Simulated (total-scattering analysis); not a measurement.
# Liquid Pt under pressure

The plot shows four simulated samples of liquid Pt at 2200 K that differ in pressure. The method: classical molecular dynamics, EAM universal-3 functions (Foiles, Baskes and Daw, Phys. Rev. B 33, 7983 (1986)). Each curve is an average over some 8 ps. Each sample was melted from a random start and cooled at 100 K/ps.

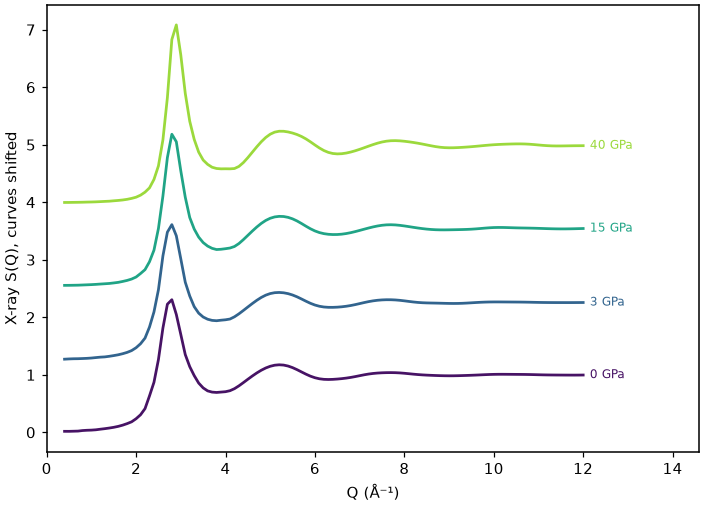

| pressure (GPa) | density (g/cm³) | highest peak of S(Q) (Å⁻¹) | S there |
| --- | --- | --- | --- |
| 0 | 19.43 | 2.77 | 2.32 |
| 3 | 19.84 | 2.79 | 2.35 |
| 15 | 21.06 | 2.83 | 2.66 |
| 40 | 22.84 | 2.88 | 3.11 |

From 0 GPa to 40 GPa the density rises by 18 %. The highest peak of S(Q) moves out from 2.77 to 2.88 Å⁻¹, since distances shrink. If all of them shrank alike, it would move by a third of the gain in density, to 2.92 Å⁻¹.

Measured cost of this study's runs, whether or not they are used above (LAMMPS, Pt, 600 atoms), all on 1 thread of Arm Neoverse V1, shared host:

| run | wall time |
| --- | --- |
| dynamics of 14381 steps in all | 9.3 s |
| dynamics of 14355 steps in all | 9.3 s |
| dynamics of 14375 steps in all | 9.8 s |
| dynamics of 14371 steps in all | 10 s |
